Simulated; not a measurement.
# V_Mg (+1) in a 56-atom cell of MgSc2S4 (Fd-3m)

Aim: the structure, spin and electronic states of V_Mg in MgSc2S4 (Fd-3m) with charge +1. The model is a cell of 56 host atoms with 1 Mg taken out.

Method: plane-wave PAW DFT, PBEsol; relaxation and single points of a defect supercell at fixed charge in a uniform background.

## Step 1: Starting point

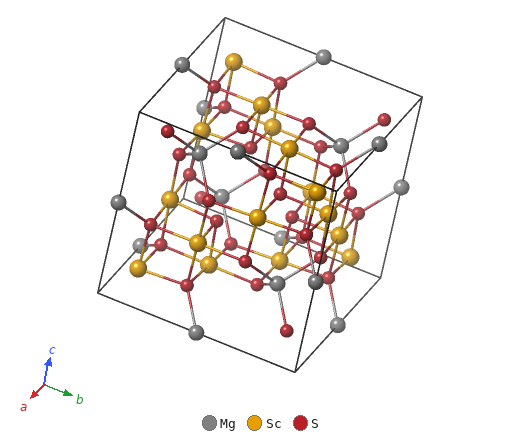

The cell as given, from a free direction (magnesium grey, scandium orange, sulfur red). Some periodic images of atoms are drawn too.

The cell holds 55 atoms: 7 Mg, 16 Sc and 32 S. Its edges and angles: a = 10.581 Å, b = 10.581 Å, c = 10.581 Å, α = 90.0°, β = 90.0°, γ = 90.0°. It derives from MgSc2S4 (space group Fd-3m). Nearest the centre at fractional (0.250, 0.750, 0.750): S25 at 2.44 Å, S41 at 2.44 Å, S37 at 2.44 Å, S53 at 2.44 Å, Sc20 at 4.39 Å, Sc11 at 4.39 Å, Sc17 at 4.39 Å, Sc12 at 4.39 Å. The cell carries charge +1.

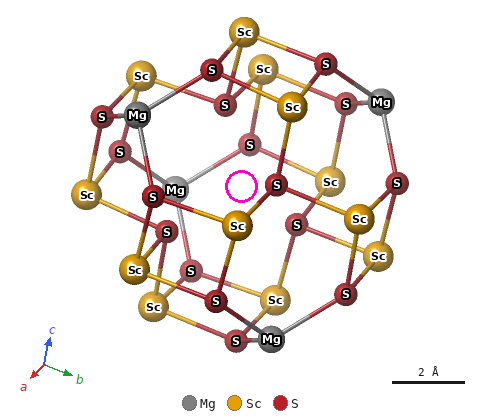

The atoms within 5 Å of the centre. A ring marks the centre wherever it is empty.

Known beforehand: the electronic dielectric constant, 6.61, and the static one, 15.67, from a response run on this crystal (DFPT, PBEsol) at that run's own cell.

The cell's shortest repeat is 10.6 Å.

Spin is on, and the cell's moment is fixed at 1 μB.

## Step 2: Relaxing the atoms, PBEsol

Random displacements of about 0.05 Å break the site symmetry at the start, so that the relaxation can reach a distorted minimum if there is one. Forces are taken at one point at (¼, ¼, ¼). The cell holds 1 electron fewer than the neutral one, with a uniform background that keeps it neutral on the whole. The electron count is odd, so at least one spin is unpaired; this run locks the moment at 1 μB.

File qp1_M1.relax/input.yaml:

```yaml
crystal:
  lattice:
    - [10.58071308, 0.0, 0.0]
    - [0.0, 10.58071308, 0.0]
    - [0.0, 0.0, 10.58071308]
  atoms:
    - { symbol: Mg, position: [0.0, 0.0, 0.0] }
    - { symbol: Mg, position: [0.0, 0.5, 0.5] }
    - { symbol: Mg, position: [0.5, 0.0, 0.5] }
    - { symbol: Mg, position: [0.5, 0.5, 0.0] }
    - { symbol: Mg, position: [0.25, 0.25, 0.25] }
    - { symbol: Mg, position: [0.75, 0.25, 0.75] }
    - { symbol: Mg, position: [0.75, 0.75, 0.25] }
    - { symbol: Sc, position: [0.125, 0.125, 0.625] }
    - { symbol: Sc, position: [0.125, 0.625, 0.125] }
    - { symbol: Sc, position: [0.625, 0.125, 0.125] }
    - { symbol: Sc, position: [0.625, 0.625, 0.625] }
    - { symbol: Sc, position: [0.375, 0.375, 0.625] }
    - { symbol: Sc, position: [0.375, 0.875, 0.125] }
    - { symbol: Sc, position: [0.875, 0.375, 0.125] }
    - { symbol: Sc, position: [0.875, 0.875, 0.625] }
    - { symbol: Sc, position: [0.375, 0.125, 0.875] }
    - { symbol: Sc, position: [0.375, 0.625, 0.375] }
    - { symbol: Sc, position: [0.875, 0.125, 0.375] }
    - { symbol: Sc, position: [0.875, 0.625, 0.875] }
    - { symbol: Sc, position: [0.125, 0.375, 0.875] }
    - { symbol: Sc, position: [0.125, 0.875, 0.375] }
    - { symbol: Sc, position: [0.625, 0.375, 0.375] }
    - { symbol: Sc, position: [0.625, 0.875, 0.875] }
    - { symbol: S, position: [0.38308278, 0.11691722, 0.11691722] }
    - { symbol: S, position: [0.38308278, 0.61691722, 0.61691722] }
    - { symbol: S, position: [0.88308278, 0.11691722, 0.61691722] }
    - { symbol: S, position: [0.88308278, 0.61691722, 0.11691722] }
    - { symbol: S, position: [0.36691722, 0.36691722, 0.86691722] }
    - { symbol: S, position: [0.36691722, 0.86691722, 0.36691722] }
    - { symbol: S, position: [0.86691722, 0.36691722, 0.36691722] }
    - { symbol: S, position: [0.86691722, 0.86691722, 0.86691722] }
    - { symbol: S, position: [0.36691722, 0.13308278, 0.63308278] }
    - { symbol: S, position: [0.36691722, 0.63308278, 0.13308278] }
    - { symbol: S, position: [0.86691722, 0.13308278, 0.13308278] }
    - { symbol: S, position: [0.86691722, 0.63308278, 0.63308278] }
    - { symbol: S, position: [0.11691722, 0.11691722, 0.38308278] }
    - { symbol: S, position: [0.11691722, 0.61691722, 0.88308278] }
    - { symbol: S, position: [0.61691722, 0.11691722, 0.88308278] }
    - { symbol: S, position: [0.61691722, 0.61691722, 0.38308278] }
    - { symbol: S, position: [0.38308278, 0.38308278, 0.38308278] }
    - { symbol: S, position: [0.38308278, 0.88308278, 0.88308278] }
    - { symbol: S, position: [0.88308278, 0.38308278, 0.88308278] }
    - { symbol: S, position: [0.88308278, 0.88308278, 0.38308278] }
    - { symbol: S, position: [0.13308278, 0.36691722, 0.63308278] }
    - { symbol: S, position: [0.13308278, 0.86691722, 0.13308278] }
    - { symbol: S, position: [0.63308278, 0.36691722, 0.13308278] }
    - { symbol: S, position: [0.63308278, 0.86691722, 0.63308278] }
    - { symbol: S, position: [0.13308278, 0.13308278, 0.86691722] }
    - { symbol: S, position: [0.13308278, 0.63308278, 0.36691722] }
    - { symbol: S, position: [0.63308278, 0.13308278, 0.36691722] }
    - { symbol: S, position: [0.63308278, 0.63308278, 0.86691722] }
    - { symbol: S, position: [0.11691722, 0.38308278, 0.11691722] }
    - { symbol: S, position: [0.11691722, 0.88308278, 0.61691722] }
    - { symbol: S, position: [0.61691722, 0.38308278, 0.61691722] }
    - { symbol: S, position: [0.61691722, 0.88308278, 0.11691722] }
  host:
    repeats: [1, 1, 1]
    atoms:
      - { symbol: Mg, position: [0.0, 0.0, 0.0] }
      - { symbol: Mg, position: [0.0, 0.5, 0.5] }
      # ... 54 more atoms of the perfect host
total_charge: 1
basis:
  ecutwfc: 420
  xc_grid: 2
hamiltonian:
  xc: pbesol
kpoints:
  mp_grid: { grid: [1, 1, 1], shift: [0.25, 0.25, 0.25] }
magnetization:
  spin_polarized: true
  initial_magnetization: 1
  spin_locking: { lock_magnetization: hard }
scf:
  occupations: { method: fixed }
  max_iter: 80
output:
  forces: true
  charged_corrections:
    epsilon: 6.61
    static_epsilon: 15.67
    defect_position: [0.25, 0.75, 0.75]
relax:
  f_tol: 0.02
  max_steps: 80
  random_displacement: { amplitude: 0.05, seed: 8259 }
checkpoint:
  write: "../qp1_M1.relax.run"
  compress: false
  write_wavefunctions: true
  write_every: 100000
```

On the command line:

```
$ dft run input.yaml --threads 4 --pin off --max-ram 14131MiB --backend cpu --events-out ev --progress --plain --runs-dir out
```

Numbers of over 12 decimals in the logs are rounded to 6 here.

Output:

```text
[... repeated set-up lines and file paths are left out, and long positions are rounded to six places ...]
Engine: dft, aarch64-unknown-linux-gnu
Pseudopotentials: kind: paw
Pseudopotential: Mg, paw, valence charge 10, recommended cutoff 420 eV (normal), Mg.paw
Pseudopotential: Sc, paw, valence charge 11, recommended cutoff 420 eV (normal), Sc.paw
Pseudopotential: S, paw, valence charge 6, recommended cutoff 420 eV (normal), S.paw
Functional definition: PBEsol
  exchange = pbesol_x
  correlation = pbesol_c
Crystal: 55 atoms, lattice volume = 1184.527 Å³
Basis set: ecut = 420 eV, 23031 PW (Γ), exchange–correlation on 144×144×144 points (8 copies of the dense FFT grid, shifted against one another)
Bands: 274, of which v1, the nominal top of the filled ones, is band 219 counted from 1 (218 counted from 0)
Symmetry: 1 space group operations
k-points: 1
Non-local potential: Mg, projectors of the file, l = 0: 3, l = 1: 2, l = 2: 1
Non-local potential: Sc, projectors of the file, l = 0: 3, l = 1: 2, l = 2: 3, l = 3: 1
Non-local potential: S, projectors of the file, l = 0: 2, l = 1: 2, l = 2: 2
PAW form: soft (Blöchl's): semilocal exchange-correlation on the pseudo side does not see the compensation charge
PAW frozen core: Mg, regenerated for the run's functional, and the local potential with it (the file was generated under x = pbe(κ = 0.804, μ = 0.219515), c = pbe(β = 0.066725))
PAW frozen core: Sc, regenerated for the run's functional, and the local potential with it (the file was generated under x = pbe(κ = 0.804, μ = 0.219515), c = pbe(β = 0.066725))
PAW frozen core: S, regenerated for the run's functional, and the local potential with it (the file was generated under x = pbe(κ = 0.804, μ = 0.219515), c = pbe(β = 0.066725))
PAW one-centre angular grid: Mg, 110 points (default); XC on 64 Gauss nodes
PAW one-centre angular grid: Sc, 590 points (default); XC on 64 Gauss nodes
PAW one-centre angular grid: S, 110 points (default); XC on 64 Gauss nodes
Initial density: superposition of atomic densities (chi_scale 0.1, normalization cell, long waves kept (reshape's long-wave potential 0.15 eV rms))
Starting moments: Σ|m| = 1 μB on 55 of 55 sites
Initial wavefunctions: pseudopotential atomic-orbital guess
Functional: x = pbesol(κ = 0.804, μ = 0.123457), c = pbesol(β = 0.046)
SCF iter   1: F=—  HF=-75595.508935 eV  |F-HF|=—  |Δ(HF+E_count)|=         —  Δρ=2.28e-2 (↑2.16e-2 ↓2.28e-2)  dr2=5.77e1  dr2_m=2.27e-2  M=1.000 μB ∫|m|=1.010 μB  β_m=0.30  ethr=3.10e-3  ⟨swp⟩=4.0  Hψ=1658  notcnv=0  defer=102
preconditioner: auto → Resta (q_TF=auto, 2.311 Å⁻¹)  ε∞=7.3  [insulator: Δε(μ)=0.043 eV  Ē_g=6.844 eV  n_scr=250 (ndim 8)  ℏωp=17.2 eV  f_vac=0.005  ε∞_Penn≈7.3]
spin=Collinear: Resta preconditioning applied to the charge; magnetization (m = ρ↑ − ρ↓) channel mixes plain (no charge-response kernel on spin).
SCF iter   2: F=—  HF=-75588.290643 eV  |F-HF|=—  |Δ(HF+E_count)|=    7.22e0  Δρ=1.32e-2 (↑1.28e-2 ↓1.32e-2)  dr2=1.79e1  dr2_m=1.22e-2  M=1.000 μB ∫|m|=1.019 μB  β_m=0.45  ethr=3.10e-3  ⟨swp⟩=3.0  Hψ=772  notcnv=0  defer=107
SCF iter   3: F=—  HF=-75585.321535 eV  |F-HF|=—  |Δ(HF+E_count)|=    2.97e0  Δρ=6.74e-3 (↑6.72e-3 ↓6.74e-3)  dr2=5.26e0  dr2_m=1.38e-2  M=1.000 μB ∫|m|=1.046 μB  β_m=0.50  ethr=3.10e-3  ⟨swp⟩=2.5  Hψ=642  notcnv=0  defer=105
SCF iter   4: F=—  HF=-75584.804565 eV  |F-HF|=—  |Δ(HF+E_count)|=   5.17e-1  Δρ=3.30e-3 (↑3.28e-3 ↓3.30e-3)  dr2=1.16e0  dr2_m=5.48e-3  M=1.000 μB ∫|m|=1.069 μB  β_m=0.52  ethr=1.20e-3  ⟨swp⟩=2.5  Hψ=621  notcnv=0  defer=105
SCF iter   5: F=—  HF=-75584.727705 eV  |F-HF|=—  |Δ(HF+E_count)|=   7.69e-2  Δρ=1.94e-3 (↑1.94e-3 ↓1.59e-3)  dr2=2.49e-1  dr2_m=3.62e-3  M=1.000 μB ∫|m|=1.089 μB  β_m=0.58  ethr=2.66e-4  ⟨swp⟩=2.5  Hψ=782  notcnv=0  defer=107
SCF iter   6: F=—  HF=-75584.737455 eV  |F-HF|=—  |Δ(HF+E_count)|=   9.75e-3  Δρ=1.57e-3 (↑1.57e-3 ↓9.70e-4)  dr2=1.42e-1  dr2_m=3.96e-3  M=1.000 μB ∫|m|=1.086 μB  β_m=0.61  ethr=5.69e-5  ⟨swp⟩=3.0  Hψ=645  notcnv=0  defer=107
SCF iter   7: F=—  HF=-75584.757710 eV  |F-HF|=—  |Δ(HF+E_count)|=   2.03e-2  Δρ=1.31e-3 (↑1.31e-3 ↓5.30e-4)  dr2=6.06e-2  dr2_m=3.97e-3  M=1.000 μB ∫|m|=1.094 μB  β_m=0.61  ethr=3.24e-5  ⟨swp⟩=3.0  Hψ=646  notcnv=0  defer=107
SCF iter   8: F=—  HF=-75584.761873 eV  |F-HF|=—  |Δ(HF+E_count)|=   4.16e-3  Δρ=6.46e-4 (↑6.46e-4 ↓3.63e-4)  dr2=1.88e-2  dr2_m=1.11e-3  M=1.000 μB ∫|m|=1.095 μB  β_m=0.77  ethr=1.39e-5  ⟨swp⟩=1.5  Hψ=448  notcnv=0  defer=107
SCF iter   9: F=—  HF=-75584.764934 eV  |F-HF|=—  |Δ(HF+E_count)|=   3.06e-3  Δρ=1.62e-4 (↑1.62e-4 ↓1.19e-4)  dr2=1.66e-3  dr2_m=3.62e-5  M=1.000 μB ∫|m|=1.093 μB  β_m=0.73  ethr=4.29e-6  ⟨swp⟩=2.5  Hψ=647  notcnv=0  defer=107
SCF iter  10: F=—  HF=-75584.766416 eV  |F-HF|=—  |Δ(HF+E_count)|=   1.48e-3  Δρ=2.19e-4 (↑2.19e-4 ↓9.82e-5)  dr2=1.70e-3  dr2_m=1.23e-4  M=1.000 μB ∫|m|=1.097 μB  β_m=0.73  ethr=3.80e-7  ⟨swp⟩=2.0  Hψ=745  notcnv=0  defer=107
SCF iter  11: F=—  HF=-75584.766444 eV  |F-HF|=—  |Δ(HF+E_count)|=   2.80e-5  Δρ=4.12e-5 (↑4.12e-5 ↓3.00e-5)  dr2=5.89e-5  dr2_m=8.23e-6  M=1.000 μB ∫|m|=1.099 μB  β_m=0.77  ethr=3.80e-7  ⟨swp⟩=2.0  Hψ=546  notcnv=0  defer=107
SCF iter  12: F=—  HF=-75584.766486 eV  |F-HF|=—  |Δ(HF+E_count)|=   4.13e-5  Δρ=3.63e-5 (↑3.63e-5 ↓2.74e-5)  dr2=7.01e-5  dr2_m=4.71e-6  M=1.000 μB ∫|m|=1.100 μB  β_m=0.77  ethr=1.35e-8  ⟨swp⟩=2.0  Hψ=671  notcnv=0  defer=107
SCF iter  13: F=—  HF=-75584.766487 eV  |F-HF|=—  |Δ(HF+E_count)|=   1.22e-6  Δρ=1.11e-5 (↑1.11e-5 ↓8.80e-6)  dr2=3.17e-6  dr2_m=7.05e-7  M=1.000 μB ∫|m|=1.101 μB  β_m=0.81  ethr=2.29e-9  ⟨swp⟩=2.0  Hψ=1547  notcnv=0
SCF iter  14: F=—  HF=-75584.766489 eV  |F-HF|=—  |Δ(HF+E_count)|=   1.76e-6  Δρ=1.28e-5 (↑1.28e-5 ↓5.67e-6)  dr2=2.58e-6  dr2_m=6.33e-7  M=1.000 μB ∫|m|=1.101 μB  β_m=0.91  ethr=7.26e-10  ⟨swp⟩=3.0  Hψ=1208  notcnv=0
SCF iter  15: F=—  HF=-75584.766489 eV  |F-HF|=—  |Δ(HF+E_count)|=   7.92e-7  Δρ=1.01e-5 (↑1.01e-5 ↓4.79e-6)  dr2=2.05e-6  dr2_m=3.96e-7  M=1.000 μB ∫|m|=1.101 μB  β_m=0.95  ethr=5.91e-10  ⟨swp⟩=3.0  Hψ=1123  notcnv=0
SCF iter  16: F=—  HF=-75584.766490 eV  |F-HF|=—  |Δ(HF+E_count)|=   4.43e-7  Δρ=7.48e-6 (↑7.48e-6 ↓2.60e-6)  dr2=8.06e-7  dr2_m=2.07e-7  M=1.000 μB ∫|m|=1.101 μB  β_m=0.98  ethr=4.69e-10  ⟨swp⟩=3.0  Hψ=1183  notcnv=0
SCF iter  17: F=—  HF=-75584.766490 eV  |F-HF|=—  |Δ(HF+E_count)|=   2.72e-7  Δρ=6.57e-6 (↑6.57e-6 ↓1.52e-6)  dr2=6.36e-7  dr2_m=1.37e-7  M=1.000 μB ∫|m|=1.101 μB  β_m=0.99  ethr=1.85e-10  ⟨swp⟩=3.0  Hψ=1206  notcnv=0
[...]
relax step   4: F+E_penalty+E_count = -75585.35498247 eV  Δ(F+E_penalty+E_count) = +8.357e-3 eV  max|allowed force component| = 1.425e-1 eV/Å  Δτ_max = 0.0293 Å  (9 SCF iters, dr2 threshold 2.21e-6 eV, rejected (line search))
relax step   5: F+E_penalty+E_count = -75585.36914649 eV  Δ(F+E_penalty+E_count) = -5.807e-3 eV  max|allowed force component| = 4.005e-2 eV/Å  Δτ_max = 0.0147 Å  (11 SCF iters, accepted)
relax step   6: F+E_penalty+E_count = -75585.36945410 eV  Δ(F+E_penalty+E_count) = -3.076e-4 eV  max|allowed force component| = 2.987e-2 eV/Å  Δτ_max = 0.0130 Å  (8 SCF iters, accepted)
SCF iter   1: F=—  HF=-75585.369532 eV  |F-HF|=—  |Δ(HF+E_count)|=         —  Δρ=1.75e-4 (↑1.59e-4 ↓1.75e-4)  dr2=3.05e-3  dr2_m=1.19e-5  M=1.000 μB ∫|m|=1.116 μB  β_m=0.30  ethr=7.70e-6  ⟨swp⟩=4.5  Hψ=940  notcnv=0  defer=107
SCF iter   2: F=—  HF=-75585.369211 eV  |F-HF|=—  |Δ(HF+E_count)|=   3.21e-4  Δρ=9.18e-5 (↑8.47e-5 ↓9.18e-5)  dr2=3.66e-4  dr2_m=2.10e-6  M=1.000 μB ∫|m|=1.116 μB  β_m=0.37  ethr=6.97e-7  ⟨swp⟩=2.0  Hψ=586  notcnv=0  defer=104
SCF iter   3: F=—  HF=-75585.369167 eV  |F-HF|=—  |Δ(HF+E_count)|=   4.39e-5  Δρ=4.85e-5 (↑4.64e-5 ↓4.85e-5)  dr2=7.51e-5  dr2_m=3.79e-7  M=1.000 μB ∫|m|=1.116 μB  β_m=0.53  ethr=8.37e-8  ⟨swp⟩=2.0  Hψ=643  notcnv=0  defer=96
SCF iter   4: F=—  HF=-75585.370069 eV  |F-HF|=—  |Δ(HF+E_count)|=   9.01e-4  Δρ=1.07e-5 (↑1.04e-5 ↓1.07e-5)  dr2=4.49e-6  dr2_m=5.30e-8  M=1.000 μB ∫|m|=1.116 μB  β_m=0.59  ethr=1.72e-8  ⟨swp⟩=2.0  Hψ=649  notcnv=0  defer=96
SCF iter   5: F=—  HF=-75585.370069 eV  |F-HF|=—  |Δ(HF+E_count)|=   5.18e-7  Δρ=4.05e-6 (↑4.05e-6 ↓3.39e-6)  dr2=8.75e-7  dr2_m=1.50e-8  M=1.000 μB ∫|m|=1.116 μB  β_m=0.70  ethr=1.03e-9  ⟨swp⟩=2.0  Hψ=633  notcnv=0  defer=96
SCF iter   6: F=—  HF=-75585.370069 eV  |F-HF|=—  |Δ(HF+E_count)|=   1.70e-7  Δρ=3.06e-6 (↑3.06e-6 ↓1.77e-6)  dr2=5.02e-7  dr2_m=1.71e-8  M=1.000 μB ∫|m|=1.116 μB  β_m=0.64  ethr=2.00e-10  ⟨swp⟩=2.0  Hψ=649  notcnv=0  defer=96
iter 7 did not close the SCF: its close was put off for a magnetic moment that had not settled (scf_convergence_deferred on its scf_iter line)
SCF iter   7: F=-75585.370069 eV  HF=-75585.370069 eV  |F-HF|=1.68e-8  |Δ(HF+E_count)|=   1.12e-8  Δρ=1.05e-6 (↑1.05e-6 ↓7.91e-7)  dr2=6.76e-8  dr2_m=1.57e-9  M=1.000 μB ∫|m|=1.116 μB  β_m=0.69  ethr=2.29e-11  ⟨swp⟩=2.0  Hψ=1397  notcnv=0
SCF iter   8: F=-75585.370069 eV  HF=-75585.370069 eV  |F-HF|=2.30e-9  |Δ(HF+E_count)|=   1.22e-8  Δρ=3.15e-7 (↑3.04e-7 ↓3.15e-7)  dr2=7.95e-9  dr2_m=6.58e-11  M=1.000 μB ∫|m|=1.116 μB  ethr=1.55e-11  ⟨swp⟩=2.0  Hψ=1386  notcnv=0
SCF 7 converged in 8 iterations: F = -75585.370069 eV  dr2 = 7.95e-9
relax step   7: F+E_penalty+E_count = -75585.37006940 eV  Δ(F+E_penalty+E_count) = -6.153e-4 eV  max|allowed force component| = 4.474e-3 eV/Å  Δτ_max = 0.0052 Å  (8 SCF iters, accepted)
NSCF: frozen V_eff on 1 k-points
the band table was solved once a step of the walk had ended and its energy, with any forces and stress, was formed, with the checks that follow a solve (2382 applications of the Hamiltonian). They found nothing against the state; [...]
SCF converged after 8 iterations
Stability checked in part: among states of this total moment the steps that led to this state did not find it unstable. No probe was made; neither looks for a lower state of another moment (fixed_total_moment; see scf.lower_state_search)
Magnetization: 1.0000 μB (219.0000 up, 218.0000 down)
Absolute magnetization: 1.1187 μB (∫|ρ↑−ρ↓|, with the PAW one-centre terms)
Spin contamination: 0.0010 ħ² per cell (⟨S²⟩ above its minimum at these occupations)
Per-site moments (μB) at R_I (Å): [(0.000483273, 1.003819), (0.000479254, 1.003038), (0.000861412, 1.003665), [... 52 left out ...]
Free energy (F): -75585.370069 eV
Harris-Foulkes:  -75585.370069 eV  (|F-HF|=2.30e-9)
Internal energy: -75585.370069 eV  (E = F + TS)
E sigma→0 (E₀):  -75585.370069 eV
Fermi energy:    5.575893 (↑ 5.575893, ↓ 5.383881) eV
--- Per-component energies (eV) ---
  E_band       = -5573.712538
  E_kinetic    = 8139.881729
  E_local      = -32667.229907  (includes V_loc(G=0)·N_el)
  E_nonlocal   = 2878.400187
  E_hartree    = 11696.200860
  E_xc         = -4951.775864
  E_vxc        = -5141.433020  (∫ρ·V_xc dr)
  E_paw        = -35558.692285  (= ΣΔE_a)
  E_vpaw       = -2175.733332  (= ΣTr[D̂ρ^β])
  E_aug_tail   = 0.000197  (compensation charges beyond the density's cutoff)
  E_ewald      = -25126.613801
  E_core_change = 4.458814  (= ΣΔE_core)
  E_smearing   = -0.000000  (= −TS)
  E_closure    = 0.000000  (closes the sum)
  E_deformation_potential = 13.295439  (in the stress; not in F)
  Σ components = -75585.370069   (vs F -75585.370069, Δ=0.00e0)
--- Forces (eV/Å), atoms counted from 1 ---
  atom   1  Mg    -0.00049827    -0.00106051    -0.00013977
  atom   2  Mg    -0.00068172    -0.00001779    -0.00093524
  [... 5 atoms left out ...]
  atom   8  Sc    -0.00163883     0.00154728     0.00106386
  [... 3 atoms left out ...]
  atom  12  Sc    -0.00058552    -0.00062036     0.00159515
  atom  13  Sc    -0.00025402    -0.00081958    -0.00014126
  [... 1 atom left out ...]
  atom  15  Sc     0.00212248    -0.00106368     0.00068995
  [... 3 atoms left out ...]
  atom  19  Sc    -0.00076645     0.00138959     0.00154859
  atom  20  Sc     0.00047569     0.00132957    -0.00086362
  [... 4 atoms left out ...]
  atom  25  S      0.00062461    -0.00024753     0.00108991
  [... 11 atoms left out ...]
  atom  37  S     -0.00056106     0.00057818    -0.00002421
  [... 3 atoms left out ...]
  atom  41  S     -0.00143644    -0.00039560    -0.00112655
  [... 11 atoms left out ...]
  atom  53  S      0.00098337     0.00018789    -0.00051246
  [... 2 atoms left out ...]
  max |Σ_I F_I| component: 1.98e-5 eV/Å
--- Charged-cell corrections in eV (Makov–Payne, q = +1.000 e, ε = 15.670) ---
  F (periodic)     = -75585.370069  (uncorrected; the corrections below are reported, never added to it)
  E_corr1          = +0.123209  (monopole, q²α_M/2εL)
  F Makov-Payne    = -75585.246860  (F + E_corr1; no measured alignment; for a localised charge, not one spread in a band: unchecked)
  no potential alignment in this run, which stands beside a crystal: run the host's input off dft write-host-input, and read the two finished runs by dft place-levels (neither reads a slab, a wire or a sheet, whose cell leaves a vacuum)
--- Band table (eV) ---
  k-point 0 ↑: bands = ["-68.6961", "-68.6952", "-68.6844", "-68.6809", [... 266 left out ...] "9.8296", "9.8334", "9.8355", "9.8952"]
  k-point 0 ↓: bands = ["-68.6961", "-68.6951", "-68.6842", "-68.6809", [... 266 left out ...] "9.8328", "9.8380", "9.8407", "9.8983"]
--- Relaxed structure (7 steps of the walk, 6 accepted, 0 SCFs on fresh bases) ---
  F+E_penalty+E_count = -75585.37006940 eV   max|allowed force component| = 4.474e-3 eV/Å
  atoms:
    - { symbol: Mg, position: [0.001698, -0.002024, -0.002010] }
    - { symbol: Mg, position: [0.002441, 0.502744, 0.502989] }
    [... 5 atoms left out ...]
    - { symbol: Sc, position: [0.125968, 0.119285, 0.625862] }
    [... 3 atoms left out ...]
    - { symbol: Sc, position: [0.373946, 0.379936, 0.625834] }
    - { symbol: Sc, position: [0.374666, 0.875019, 0.117970] }
    [... 1 atom left out ...]
    - { symbol: Sc, position: [0.879374, 0.874419, 0.625778] }
    [... 3 atoms left out ...]
    - { symbol: Sc, position: [0.878394, 0.625467, 0.874197] }
    - { symbol: Sc, position: [0.125151, 0.378470, 0.874417] }
    [... 4 atoms left out ...]
    - { symbol: S, position: [0.381447, 0.617456, 0.617098] }
    [... 11 atoms left out ...]
    - { symbol: S, position: [0.115927, 0.616010, 0.882877] }
    [... 3 atoms left out ...]
    - { symbol: S, position: [0.381555, 0.881756, 0.881441] }
    [... 11 atoms left out ...]
    - { symbol: S, position: [0.116912, 0.881858, 0.617171] }
    [... 2 atoms left out ...]
```

The job ended after 3.8 min (4 threads of Arm Neoverse V2, shared host; peak memory 3.4 GiB).

[end of part 1 of 2]

[Logs are printed without paths, hosts, clocks, repeated set-up lines and the standing remarks that a program may print on its own settings, such as how far it seeks lower states.]

[Hosts, paths, dates, database ids (printed as entryN), source tags and the programs' standing remarks are cut or masked in the printed files.]

[A defect's name tells the site on which it was built; relaxed atoms can leave that site.]

[For some hosts the program warned that the k-mesh of the response run may be too coarse for force constants and the static dielectric constant; such warnings are not shown here.]
